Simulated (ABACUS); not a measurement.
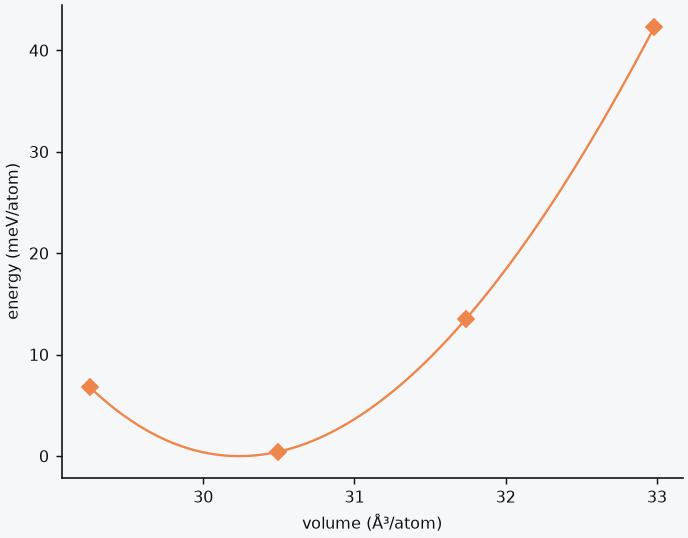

The picture above shows the energy against volume for Bi, space group Im-3m (No. 229).

Structure:
```
Bi
1.0
    -1.98143    1.98143    1.98143
     1.98143   -1.98143    1.98143
     1.98143    1.98143   -1.98143
Bi
1
Direct
  0.00000 0.00000 0.00000
```

Method: DFT in plane waves or numerical atomic orbitals with pseudopotentials, no spin polarisation; energies at scaled volumes of the given cell, shape and fractions fixed, counted from the fit's minimum, third-order Birch-Murnaghan fit (ABACUS 3.10.1). Level: LDA.

| setting | value |
| --- | --- |
| k mesh | 8×8×8 |
| occupations | Fermi–Dirac |
| smearing width | 0.05 eV |
| potentials | PseudoDojo NC SR 0.4.1 LDA standard |
| wave cutoff | 1361 eV |
| density cutoff | 5442 eV |
| program settings | basis DZP |

From this curve and the settings, what does the calculation give for the pressure at the same points?

The pressure falls from 2.27 GPa at volume 29.25 Å³/atom to −4.56 GPa at 32.98 Å³/atom, and changes sign near 30.3 Å³/atom.

```
volume (Å³/atom)  pressure (GPa)
           29.25            2.27
           30.49           -0.55
           31.74           -2.80
           32.98           -4.56
```

Note: home made orbitals; spin-orbit coupling left out, heavy elements.

Cost: 5 timed runs behind this (LDA equation of state) needed 2.1 to 9.3 s of wall time each (median 2.4 s), on 4 MPI ranks of Intel Xeon Platinum 8375C (Ice Lake). Launch command: `OMP_NUM_THREADS=1 mpirun -np 4 abacus > log`. The hosts were shared, so the times are rough.
